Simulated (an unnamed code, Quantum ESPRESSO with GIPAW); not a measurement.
# Shieldings and field gradients in BaAlF5, part 2 of 2

Aim: the magnetic shielding tensor of every site in BaAlF5 and the field gradients at its nuclei.

Quantum ESPRESSO with GIPAW; PBEsol.

So far. Step 3 (Magnetic response): In this run the largest span is that of F(5) (site symmetry 1), with principal values 203.1, 229.4 and 304.1 ppm.

### 4. Electric field gradients

Level of this step: DFT, PBEsol, plane-wave PAW, default files, scalar-relativistic, field gradients (unnamed code).

27Al and 137Ba have a quadrupole moment, which couples to the field gradient and broadens the lines. The gradient is a property of the ground-state density and needs no response; it is taken from a second code that counts the whole PAW charge. C_Q = eQV_zz/h, with Q = 0.1466 barn for 27Al, 0.236 barn for 137Ba.

This step: DFT, PBEsol, plane-wave PAW, default files (PAW set soft_2), scalar-relativistic, field gradients (unnamed code), on the same atoms.

input.yaml reads:

```yaml
crystal:
  lattice:
    - [4.9329, 0.0, 0.0]
    - [0.0, 5.6054, 0.0]
    - [0.0, 0.0, 13.7168]
  atoms:
    - { symbol: Ba, position: [0.2709015457, 0.1586902998, 0.6562311318] }
    - { symbol: Ba, position: [0.7709015457, 0.3413097002, 0.3437688682] }
    - { symbol: Ba, position: [0.2290984543, 0.8413097002, 0.1562311318] }
    - { symbol: Ba, position: [0.7290984543, 0.6586902998, 0.8437688682] }
    - { symbol: Al, position: [0.6883279409, 0.6515910338, 0.585799077] }
    - { symbol: Al, position: [0.1883279409, 0.8484089662, 0.414200923] }
    - { symbol: Al, position: [0.8116720591, 0.3484089662, 0.085799077] }
    - { symbol: Al, position: [0.3116720591, 0.1515910338, 0.914200923] }
    - { symbol: F, position: [0.471711902, 0.8401136618, 0.5033198737] }
    - { symbol: F, position: [0.971711902, 0.6598863382, 0.4966801263] }
    - { symbol: F, position: [0.028288098, 0.1598863382, 0.0033198737] }
    - { symbol: F, position: [0.528288098, 0.3401136618, 0.9966801263] }
    - { symbol: F, position: [0.4112615024, 0.6466885176, 0.6726825197] }
    - { symbol: F, position: [0.9112615024, 0.8533114824, 0.3273174803] }
    - { symbol: F, position: [0.0887384976, 0.3533114824, 0.1726825197] }
    - { symbol: F, position: [0.5887384976, 0.1466885176, 0.8273174803] }
    - { symbol: F, position: [0.8023277109, 0.91665351, 0.6454051447] }
    - { symbol: F, position: [0.3023277109, 0.58334649, 0.3545948553] }
    - { symbol: F, position: [0.6976722891, 0.08334649, 0.1454051447] }
    - { symbol: F, position: [0.1976722891, 0.41665351, 0.8545948553] }
    - { symbol: F, position: [0.3738465648, 0.0352643464, 0.330936753] }
    - { symbol: F, position: [0.8738465648, 0.4647356536, 0.669063247] }
    - { symbol: F, position: [0.1261534352, 0.9647356536, 0.830936753] }
    - { symbol: F, position: [0.6261534352, 0.5352643464, 0.169063247] }
    - { symbol: F, position: [0.0643300817, 0.1056715502, 0.4759174927] }
    - { symbol: F, position: [0.5643300817, 0.3943284498, 0.5240825073] }
    - { symbol: F, position: [0.4356699183, 0.8943284498, 0.9759174927] }
    - { symbol: F, position: [0.9356699183, 0.6056715502, 0.0240825073] }
kpoints:
  mp_grid: { grid: [4, 3, 2] }
scf:
  occupations: { method: fixed }
hamiltonian:
  xc: pbesol
output:
  forces: false
  stress: false
  efg: { quadrupole_moments_barn: { Ba: 0.236, Al: 0.1466 } }
  write_density: true
  write_potential: true
  elf: true
  volumetric_format: npy
```

The run is started by

```bash
$ dft run input.yaml --threads 8 --pin off --max-ram 16384MiB --backend cpu --events-out ev --progress --plain --runs-dir out
```

Output:

```text
[... set-up, SCF cycles and energies left out ...]
--- PAW observables at the nuclei: V_zz in 10²¹ V/m², potentials from the cell's mean, atoms counted from 1 ---
  atom   1  Ba V_zz =    +4.091302   η = 0.8795   by run symmetry: allowed   C_q = +23.3468 MHz
  atom   2  Ba V_zz =    +4.091302   η = 0.8795   by run symmetry: allowed   C_q = +23.3468 MHz
  atom   3  Ba V_zz =    +4.091302   η = 0.8795   by run symmetry: allowed   C_q = +23.3468 MHz
  atom   4  Ba V_zz =    +4.091302   η = 0.8795   by run symmetry: allowed   C_q = +23.3468 MHz
  atom   5  Al V_zz =    -1.502547   η = 0.1390   by run symmetry: allowed   C_q = -5.3262 MHz
  atom   6  Al V_zz =    -1.502547   η = 0.1390   by run symmetry: allowed   C_q = -5.3262 MHz
  atom   7  Al V_zz =    -1.502547   η = 0.1390   by run symmetry: allowed   C_q = -5.3262 MHz
  atom   8  Al V_zz =    -1.502547   η = 0.1390   by run symmetry: allowed   C_q = -5.3262 MHz
  atom   9  F  V_zz =   +10.125331   η = 0.1498   by run symmetry: allowed
  atom  10  F  V_zz =   +10.125331   η = 0.1498   by run symmetry: allowed
  atom  11  F  V_zz =   +10.125331   η = 0.1498   by run symmetry: allowed
  atom  12  F  V_zz =   +10.125331   η = 0.1498   by run symmetry: allowed
  atom  13  F  V_zz =    +4.491888   η = 0.4554   by run symmetry: allowed
  atom  14  F  V_zz =    +4.491888   η = 0.4554   by run symmetry: allowed
  atom  15  F  V_zz =    +4.491888   η = 0.4554   by run symmetry: allowed
  atom  16  F  V_zz =    +4.491888   η = 0.4554   by run symmetry: allowed
  atom  17  F  V_zz =    +6.029356   η = 0.2776   by run symmetry: allowed
  atom  18  F  V_zz =    +6.029356   η = 0.2776   by run symmetry: allowed
  atom  19  F  V_zz =    +6.029356   η = 0.2776   by run symmetry: allowed
  atom  20  F  V_zz =    +6.029356   η = 0.2776   by run symmetry: allowed
  atom  21  F  V_zz =    +6.046261   η = 0.4306   by run symmetry: allowed
  atom  22  F  V_zz =    +6.046261   η = 0.4306   by run symmetry: allowed
  atom  23  F  V_zz =    +6.046261   η = 0.4306   by run symmetry: allowed
  atom  24  F  V_zz =    +6.046261   η = 0.4306   by run symmetry: allowed
  atom  25  F  V_zz =    +5.865313   η = 0.7683   by run symmetry: allowed
  atom  26  F  V_zz =    +5.865313   η = 0.7683   by run symmetry: allowed
  atom  27  F  V_zz =    +5.865313   η = 0.7683   by run symmetry: allowed
  atom  28  F  V_zz =    +5.865313   η = 0.7683   by run symmetry: allowed
--- Band table (eV; the first three rows and the last of 12) ---
  k-point 0: bands = ["-19.9364", "-19.8800", "-19.8090", "-19.7572", "-18.1786", "-18.1453", "-17.6198", "-17.6183", "-17.1833", "-17.1298", "-17.0425", "-16.9745", "-16.7541", "-16.7357", "-16.7172", "-16.7123", "-16.5633", "-16.5552", "-16.5500", "-16.5209", "-16.4782", "-16.4616", "-16.4467", "-16.4215", "-5.2665", "-5.1747", "-5.1717", "-5.1456", "-5.0884", "-5.0665", "-5.0617", "-5.0440", "-4.9695", "-4.9645",  [...]
  k-point 1: bands = ["-19.9139", "-19.9139", "-19.7774", "-19.7774", "-18.1622", "-18.1622", "-17.6190", "-17.6190", "-17.1639", "-17.1639", "-17.0000", "-17.0000", "-16.7458", "-16.7458", "-16.7153", "-16.7153", "-16.5628", "-16.5628", "-16.5314", "-16.5314", "-16.4726", "-16.4726", "-16.4314", "-16.4314", "-5.2282", "-5.2282", "-5.1509", "-5.1509", "-5.0691", "-5.0691", "-5.0549", "-5.0549", "-4.9865", "-4.9865",  [...]
  k-point 2: bands = ["-19.8842", "-19.8388", "-19.8181", "-19.7773", "-18.1971", "-18.1768", "-17.6172", "-17.6162", "-17.2158", "-17.1887", "-17.0626", "-17.0342", "-16.7503", "-16.7416", "-16.6712", "-16.6673", "-16.5751", "-16.5618", "-16.5485", "-16.5360", "-16.4541", "-16.4482", "-16.4347", "-16.4235", "-5.2060", "-5.1584", "-5.1553", "-5.1261", "-5.0627", "-5.0507", "-4.9903", "-4.9803", "-4.9436", "-4.9377",  [...]
  k-point 11: bands = ["-19.7992", "-19.7992", "-19.7991", "-19.7991", "-17.9318", "-17.9318", "-17.9264", "-17.9264", "-17.0784", "-17.0784", "-17.0672", "-17.0672", "-16.7647", "-16.7647", "-16.7557", "-16.7557", "-16.5955", "-16.5955", "-16.5839", "-16.5839", "-16.4533", "-16.4533", "-16.4406", "-16.4406", "-5.1483", "-5.1483", "-5.1266", "-5.1266", "-5.0242", "-5.0242", "-5.0104", "-5.0104", "-4.9221", "-4.9221", [...]

[the lines on potentials at the nuclei are left out]
```

Elapsed: 11 s, on 8 threads of Arm Neoverse V2, shared host; peak memory 2 GiB; 85 s of CPU time.

gipaw.x (job efg) gives them too; on PAW files it lacks the augmentation charge of neighbouring atoms. V_zz in 10²¹ V/m²:

| site | unnamed code | gipaw.x | η_Q, first | η_Q, second |
| --- | --- | --- | --- | --- |
| Ba | 4.091 | 4.230 | 0.88 | 0.85 |
| Al | -1.503 | -1.638 | 0.14 | 0.21 |
| F(1) | 10.125 | 10.488 | 0.15 | 0.11 |
| F(2) | 4.492 | 5.031 | 0.46 | 0.32 |
| F(3) | 6.029 | 6.281 | 0.28 | 0.22 |
| F(4) | 6.046 | 6.330 | 0.43 | 0.31 |
| F(5) | 5.865 | 6.303 | 0.77 | 0.53 |

Among gradients over 0.05 the ratio is farthest from one on F(2), by 12 %; the first column is used below.

Among nuclei of half-integer spin the second-order effect is largest for 137Ba on Ba (spin 3/2, C_Q 23.35 MHz): at 9.4 T it moves the centre of gravity of the MAS line by -8549 ppm from δ_iso, and by a quarter of that at twice the field, by δ_Q = −(3/40)(C_Q/ν0)²(1 + η²/3)[I(I+1) − 3/4]/[I²(2I−1)²] × 10⁶ ppm with ν0 = 44.8 MHz. A line so broad is out of reach of MAS and is recorded static.

### 5. NMR parameters by site

A shielding is counted from the bare nucleus and a shift from a reference compound, with the opposite sign. A fitted line does better than one reference, as its slope takes up part of the functional's error.

Shifts follow from reference lines fitted to measured solids with this functional and these files. 19F: δ = (90.6 − σ) / 1.258, zero at CFCl3, fitted to 14 measured values, from BaF2, BaLiF3, CdF2, InF3, K3YF6, KF, LiF, MgF2 and NaF and others, with a scatter of 7.1 ppm r.m.s. (CaF2, LaF3 and ScF3 fall off this line, as semilocal functionals put their cations' empty d or f shells too low, and are left out), on σ without the shape term. Kinds of site that fitted badly were split off after the misses were seen, so the scatter is that of the points kept.

Covalently bonded atoms count as neighbours within 1.18 times the sum of their radii. Otherwise a cation's neighbours lie within 1.2 times its shortest bond (1.3 for large cations, each anion's radius taken off where they differ), and an anion's are the cations that count it.

| site | atom no. | atoms in cell | surroundings | bonds (Å) | δ_iso (ppm) | C_Q (MHz) | η_Q |
| --- | --- | --- | --- | --- | --- | --- | --- |
| Ba | 1 | 4 | BaF11 | 2.61 to 3.10 | - | 23.3 | 0.88 |
| Al | 5 | 4 | AlF6 | 1.78 to 1.88 | - | -5.33 | 0.14 |
| F(1) | 9 | 4 | bound to Al2Ba | 1.86 to 2.93 | -162.2 | - | - |
| F(2) | 13 | 4 | bound to AlBa3 | 1.81 to 2.96 | -129.0 | - | - |
| F(3) | 17 | 4 | bound to AlBa3 | 1.79 to 3.10 | -140.1 | - | - |
| F(4) | 21 | 4 | bound to AlBa2 | 1.80 to 2.73 | -118.5 | - | - |
| F(5) | 25 | 4 | bound to AlBa2 | 1.78 to 2.69 | -123.2 | - | - |

By surroundings the F shifts are 3-coordinate: -162.2 to -118.5; 4-coordinate: -140.1 to -129.0 ppm.

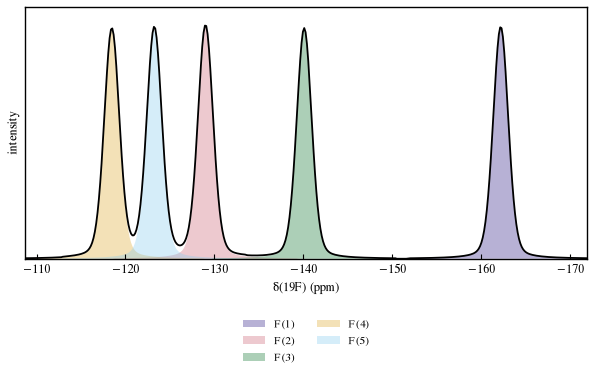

Simulated spectrum: 19F MAS at 100 kHz, 20 T (801.6 MHz), lines broadened by 2 ppm; rigid lattice, with dipolar and J couplings left out. Lines over 1.5 % of the strongest (ppm: area): -118.5: 0.98, -123.2: 0.98, -129.0: 1.00, -140.1: 0.99, -162.2: 1.00.

At this broadening the 5 isotropic lines are resolved; in a real sample the residual dipolar coupling among these abundant spins may hide that.

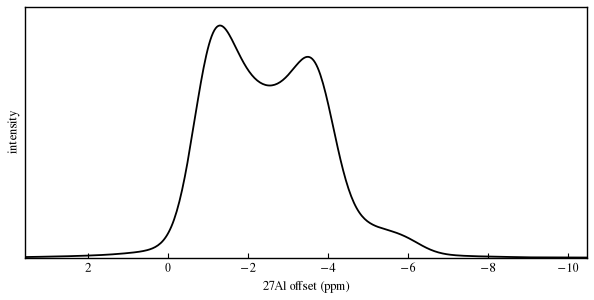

Simulated spectrum: 27Al fast MAS, 23.5 T (260.9 MHz), central transition to second order, lines broadened by 1 ppm; the axis counts ppm from the isotropic position of Al, as −Δσ; rigid lattice, with dipolar and J couplings and satellite transitions left out. Most prominent maxima (ppm: height): -1.30: 1.00, -3.52: 0.86.

### 6. What came out

```yaml
19f_shift: -118.5, -123.2, -129.0, -140.1, -162.2 ppm
27al_shielding_without_shape_term: 540.6 ppm
27al_size_of_c_q: 5.33 MHz
137ba_shielding_without_shape_term: 5361 ppm
137ba_size_of_c_q: 23.35 MHz
```

**Reading.** 19F has 5 sites, in the ratio 1:1:1:1:1: F(4) (bound to AlBa2) at a shift of -118.5, F(5) (bound to AlBa2) at a shift of -123.2, F(2) (bound to AlBa3) at a shift of -129.0, F(3) (bound to AlBa3) at a shift of -140.1 and F(1) (bound to Al2Ba) at a shift of -162.2 ppm. The closest two lie 4.8 ppm apart, less than the scatter of the reference line; errors within one crystal cancel in part, but their order is not certain. No sound run at another cutoff or mesh is at hand, so convergence rests on the f-sum rule and on experience with these files. Spin-orbit coupling is missing, which matters for Ba; it can also move field gradients at such atoms, by some per cent and up to a factor of two. The scalar-relativistic files are used with non-relativistic response operators, which weighs most on the heavy atoms' own shieldings. This build of gipaw.x prints that it is not audited and that its numbers are no references by themselves. It also reports spline_ps as false although the input sets it; why was not traced. Without spin-orbit coupling, gradients at and beside the heavy atoms are unsure.

[Banner, clock, file and message-heading lines were taken out of the pw.x and gipaw.x logs.]

[Logs are printed without paths, hosts, clocks, repeated set-up lines and the standing remarks that a program may print on its own settings, such as how far it seeks lower states.]

[Hosts, paths, dates, database ids (printed as entryN), source tags and the programs' standing remarks are cut or masked in the printed files.]

[Where no reference line passes its bar on scatter, no shift is given, so a measured shift of this compound may stand uncompared.]

[This study's Quantum ESPRESSO runs used a patched development version (8.0dev).]
